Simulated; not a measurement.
**Ta2Sn2O7 (Stannomicrolite): relaxation and properties**

The task, for Ta2Sn2O7 (Stannomicrolite): relax cell and atoms.

Computed with an electronic-structure code (DFT PBE, scalar-relativistic, plane waves, PAW, unless a step's input says otherwise).

**Experimental background.**

From “Trends in Bandgap of Epitaxial A2B2O7 (A = Sn, Pb; B = Nb, Ta) Films Fabricated by Pulsed Laser Deposition”, 2022, arxiv:2207.00434, for a powder of Ta2Sn2O7: lattice constant a 10.475 Å.

The results are compared with them further down.

### Step 1. The starting structure

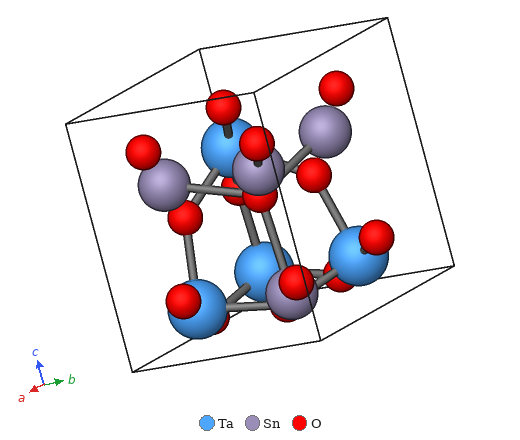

The starting structure, seen slightly off an axis (tantalum blue, tin purple, oxygen red).

Structure file:

```cif
data_structure
_symmetry_space_group_name_H-M 'Fd-3m:1'
_symmetry_Int_Tables_number 227
_cell_length_a 10.4700
_cell_length_b 10.4700
_cell_length_c 10.4700
_cell_angle_alpha 90.000
_cell_angle_beta 90.000
_cell_angle_gamma 90.000
_cell_volume 1147.73
loop_
_atom_site_label
_atom_site_type_symbol
_atom_site_symmetry_multiplicity
_atom_site_Wyckoff_symbol
_atom_site_fract_x
_atom_site_fract_y
_atom_site_fract_z
_atom_site_occupancy
Ta1 Ta 16 d 0.12500 0.62500 0.12500 1
Sn1 Sn 16 c 0.12500 0.12500 0.12500 1
O1 O 8 a 0.50000 0.00000 0.50000 1
O2 O 48 f 0.20000 0.00000 0.50000 1
```

The structure comes from the Crystallography Open Database.

### Step 2. Probe: one point at the start

input.yaml reads:

```yaml
crystal:
  lattice:
    - [0.0, 5.235, 5.235]
    - [5.235, 0.0, 5.235]
    - [5.235, 5.235, 0.0]
  atoms:
    - { symbol: Ta, position: [0.125, 0.125, 0.125] }
    - { symbol: Ta, position: [0.625, 0.125, 0.125] }
    - { symbol: Ta, position: [0.125, 0.125, 0.625] }
    - { symbol: Ta, position: [0.125, 0.625, 0.125] }
    - { symbol: Sn, position: [0.625, 0.625, 0.625] }
    - { symbol: Sn, position: [0.125, 0.625, 0.625] }
    - { symbol: Sn, position: [0.625, 0.625, 0.125] }
    - { symbol: Sn, position: [0.625, 0.125, 0.625] }
    - { symbol: O, position: [0.5, 0.5, 0.5] }
    - { symbol: O, position: [0.75, 0.75, 0.75] }
    - { symbol: O, position: [0.8, 0.2, 0.2] }
    - { symbol: O, position: [0.45, 0.05, 0.45] }
    - { symbol: O, position: [0.2, 0.8, 0.8] }
    - { symbol: O, position: [0.05, 0.45, 0.05] }
    - { symbol: O, position: [0.2, 0.8, 0.2] }
    - { symbol: O, position: [0.45, 0.45, 0.05] }
    - { symbol: O, position: [0.8, 0.2, 0.8] }
    - { symbol: O, position: [0.05, 0.05, 0.45] }
    - { symbol: O, position: [0.45, 0.05, 0.05] }
    - { symbol: O, position: [0.2, 0.2, 0.8] }
    - { symbol: O, position: [0.05, 0.45, 0.45] }
    - { symbol: O, position: [0.8, 0.8, 0.2] }
basis:
  ecutwfc: 420
kpoints:
  mp_grid: { grid: [4, 4, 4] }
hamiltonian:
  xc: pbe
scf:
  occupations: { method: gaussian, width: 0.1 }
output:
  forces: true
  stress: true
  eigenvalues: true
```

Launch:

```
dft run input.yaml --threads 8 --pin off --max-ram 22528MiB --backend cpu --events-out ev --progress --plain --runs-dir out
```

Output:

```text
[... 38 lines left out ...]
SCF 1 converged in 9 iterations: F = -71782.590325 eV  dr2 = 6.60e-9
SCF converged after 9 iterations
Free energy (F): -71782.590325 eV
Harris-Foulkes:  -71782.590325 eV  (|F-HF|=5.57e-9)
Internal energy: -71782.590325 eV  (E = F + TS)
E sigma→0 (E₀):  -71782.590325 eV
Fermi energy:    12.390793 eV
--- Per-component energies (eV) ---
  E_band       = -986.990243
  E_kinetic    = 4653.701452
  E_local      = -10588.034750  (includes V_loc(G=0)·N_el)
  E_nonlocal   = 594.627582
  E_hartree    = 4608.138952
  E_xc         = -3443.641711
  E_vxc        = -2524.422943  (∫ρ·V_xc dr)
  E_paw        = -52324.344226  (= ΣΔE_a)
  E_vpaw       = -2339.176988  (= ΣTr[D̂ρ^β])
  E_aug_tail   = 0.034575  (compensation charges beyond the density's cutoff)
  E_ewald      = -15283.072198
  E_smearing   = -0.000000  (= −TS)
  E_closure    = 0.000000  (closes the sum)
  Σ components = -71782.590325   (vs F -71782.590325, Δ=0.00e0)
--- Forces (eV/Å), atoms counted from 1 ---
  atom   1  Ta     0.00000000    -0.00000000     0.00000000
  atom   2  Ta     0.00000000    -0.00000000    -0.00000000
  atom   3  Ta     0.00000000    -0.00000000    -0.00000000
  atom   4  Ta     0.00000000    -0.00000000     0.00000000
  atom   5  Sn     0.00000000    -0.00000000    -0.00000000
  atom   6  Sn     0.00000000    -0.00000000     0.00000000
  atom   7  Sn     0.00000000    -0.00000000    -0.00000000
  atom   8  Sn     0.00000000    -0.00000000    -0.00000000
  atom   9  O     -0.00000000     0.00000000     0.00000000
  atom  10  O     -0.00000000    -0.00000000    -0.00000000
  atom  11  O     -1.10720009     0.00000000    -0.00000000
  atom  12  O     -0.00000000    -1.10720009    -0.00000000
  atom  13  O      1.10720009     0.00000000    -0.00000000
  atom  14  O     -0.00000000     1.10720009    -0.00000000
  atom  15  O      0.00000000    -1.10720009     0.00000000
  atom  16  O      0.00000000    -0.00000000    -1.10720009
  atom  17  O      0.00000000     1.10720009     0.00000000
  atom  18  O      0.00000000    -0.00000000     1.10720009
  atom  19  O      1.10720009     0.00000000     0.00000000
  atom  20  O      0.00000000    -0.00000000    -1.10720009
  atom  21  O     -1.10720009     0.00000000     0.00000000
  atom  22  O      0.00000000    -0.00000000     1.10720009
  max |Σ_I F_I| component: 1.78e-15 eV/Å
--- Stress (GPa, compression-positive) ---
        6.655752      -0.000000       0.000000
       -0.000000       6.655752       0.000000
        0.000000      -0.000000       6.655752
  P = ⅓ Tr σ = 6.6558 GPa (66.558 kbar)
--- Band table (eV; the first three rows and the last of 8) ---
  k-point 0: bands = ["-58.0160", "-58.0123", "-58.0123", "-58.0123", "-24.7085", "-24.6422", "-24.6422", "-24.6422", "-24.6128", "-24.6128", "-24.5069", "-24.5069", "-24.5069", "-24.4979", "-24.4979", "-24.4979", "-9.6299", "-9.3815", "-9.3815", "-9.3741", "-9.3741", "-9.3741", "-9.2816", "-9.2816", "-9.2816", "-9.2246", "-9.2246", "-9.2246", "-9.2039", "-9.2039", "-9.1699", "-9.1699", "-9.1699", "-9.1461", "-9.1461", "-9.1461", "-8.5334", "-7.8014", "-7.8014", "-7.8014", "-7.5066", "-7.5066", "-6.9089", "-6.9089", "-6.8281", "-6.8281", "-6.8281", "-6.6452", "-5.9686", "-5.4294", "3.3319", "3.3319", "3.3319", "3.8558", "3.9747", "3.9747", "3.9747", "4.4813", "4.4813", "4.4813", "5.9659", "5.9659", "5.9659", "6.4419", "6.5163", "6.5163", "6.5163", "6.7980", "6.7980", "7.0254", "7.0254", "7.0254", "7.2422", "7.2422", "7.5436", "7.5436", "7.5436", "7.6575", "7.6575", "7.6575", "7.7684", "7.7684", "7.7684", "7.7870", "7.7870", "7.7870", "8.1155", "8.1155", "8.1155", "8.2309", "8.6366", "8.6366", "8.6366", "11.5773", "11.5773", "11.5773", "12.8436", "12.8436", "13.1393", "13.1393", "13.1393", "13.4669", "13.4669", "13.4669", "13.8604", "14.4786", "15.5496", "15.5496", "15.5496", "15.6378", "15.6378", "15.6663"]
  k-point 1: bands = ["-58.0156", "-58.0127", "-58.0123", "-58.0123", "-24.6956", "-24.6349", "-24.6349", "-24.6326", "-24.6022", "-24.6022", "-24.5306", "-24.5200", "-24.5200", "-24.5034", "-24.5034", "-24.4979", "-9.5849", "-9.3696", "-9.3696", "-9.3636", "-9.3591", "-9.3591", "-9.2895", "-9.2895", "-9.2815", "-9.2422", "-9.2190", "-9.2190", "-9.2054", "-9.2013", "-9.2013", "-9.1692", "-9.1692", "-9.1558", "-9.1558", "-9.1461", "-8.4219", "-7.7937", "-7.7775", "-7.7775", "-7.4745", "-7.4745", "-6.9943", "-6.9943", "-6.9847", "-6.8356", "-6.8356", "-6.6957", "-5.9085", "-5.4640", "3.4533", "3.5661", "3.5661", "3.9863", "4.0417", "4.0417", "4.4561", "4.4741", "4.6164", "4.6164", "5.5070", "5.6002", "5.6002", "6.2747", "6.2747", "6.3151", "6.3227", "6.3227", "6.5971", "6.8664", "6.8664", "7.0054", "7.2359", "7.2359", "7.2451", "7.3474", "7.4238", "7.4854", "7.4854", "7.7144", "7.7144", "7.7299", "7.9265", "7.9265", "8.1458", "8.2061", "8.2061", "8.3791", "8.4337", "8.4337", "8.5271", "8.5271", "9.5686", "11.2588", "11.7294", "11.7294", "13.0221", "13.0221", "13.2264", "13.2264", "13.2460", "13.2743", "13.5586", "13.5586", "13.8335", "14.7830", "15.1079", "15.1079", "15.2883", "15.5657", "15.5657", "15.7028"]
  k-point 2: bands = ["-58.0150", "-58.0132", "-58.0123", "-58.0123", "-24.6842", "-24.6307", "-24.6307", "-24.6024", "-24.5732", "-24.5671", "-24.5671", "-24.5593", "-24.5593", "-24.5041", "-24.5041", "-24.4979", "-9.5194", "-9.3577", "-9.3577", "-9.3479", "-9.3375", "-9.3375", "-9.3149", "-9.3041", "-9.3041", "-9.2813", "-9.2145", "-9.2145", "-9.2128", "-9.1897", "-9.1897", "-9.1790", "-9.1790", "-9.1630", "-9.1630", "-9.1461", "-8.2882", "-7.7635", "-7.7635", "-7.7397", "-7.3724", "-7.3724", "-7.2449", "-7.1589", "-7.1589", "-6.8237", "-6.8237", "-6.7079", "-5.8282", "-5.5190", "3.5316", "3.9562", "3.9562", "4.0462", "4.0462", "4.4317", "4.5006", "4.7151", "4.7590", "4.7590", "5.4525", "5.4525", "5.4604", "5.4604", "5.4657", "6.0186", "6.4872", "6.5803", "6.5803", "6.6537", "6.6537", "6.7449", "6.7553", "6.8462", "6.8462", "6.9427", "7.4388", "7.4966", "7.4966", "7.9729", "7.9756", "7.9756", "8.0445", "8.0445", "8.1184", "8.2984", "8.2984", "8.5753", "8.5753", "8.6677", "8.6677", "8.6858", "10.3870", "10.8566", "11.9166", "11.9166", "13.0162", "13.0719", "13.0719", "13.1396", "13.2697", "13.2697", "13.9090", "14.0636", "14.0636", "14.3479", "14.3479", "14.5025", "15.5752", "15.5752", "15.6431", "15.9685"]
  k-point 7: bands = ["-58.0141", "-58.0141", "-58.0123", "-58.0123", "-24.6504", "-24.6504", "-24.6087", "-24.6087", "-24.5732", "-24.5732", "-24.5657", "-24.5657", "-24.5241", "-24.5241", "-24.5187", "-24.5187", "-9.4123", "-9.4123", "-9.3489", "-9.3489", "-9.3323", "-9.3323", "-9.3143", "-9.3143", "-9.3020", "-9.3020", "-9.2114", "-9.2114", "-9.1954", "-9.1954", "-9.1900", "-9.1900", "-9.1723", "-9.1723", "-9.1651", "-9.1651", "-8.0385", "-8.0385", "-7.6489", "-7.6489", "-7.3989", "-7.3989", "-7.2669", "-7.2669", "-6.9900", "-6.9900", "-6.8245", "-6.8245", "-5.6599", "-5.6599", "3.9435", "3.9435", "4.1879", "4.1879", "4.5282", "4.5282", "4.5720", "4.5720", "4.9015", "4.9015", "5.0895", "5.0895", "5.6856", "5.6856", "5.7102", "5.7102", "5.8025", "5.8025", "5.8114", "5.8114", "6.4108", "6.4108", "7.0578", "7.0578", "7.3377", "7.3377", "7.8133", "7.8133", "7.8639", "7.8639", "7.9649", "7.9649", "7.9931", "7.9931", "8.3549", "8.3549", "8.4146", "8.4146", "8.5414", "8.5414", "8.7337", "8.7337", "10.6669", "10.6669", "11.8395", "11.8395", "13.0284", "13.0284", "13.5326", "13.5326", "13.5351", "13.5351", "13.6829", "13.6829", "14.1010", "14.1010", "14.5270", "14.5270", "15.0793", "15.0793", "15.8056", "15.8056"]
```

Run time: 5.2 s. Hardware: 8 threads of Intel Xeon at 2.70GHz, shared host; peak memory 1.6 GiB.

The probe gives pressure 6.7 GPa, largest force 1.11 eV/Å, gap on this mesh 0.93 eV. Stress or forces are large, so a loose relaxation on a coarse mesh comes first.

(Continued in part 2 of 3.)
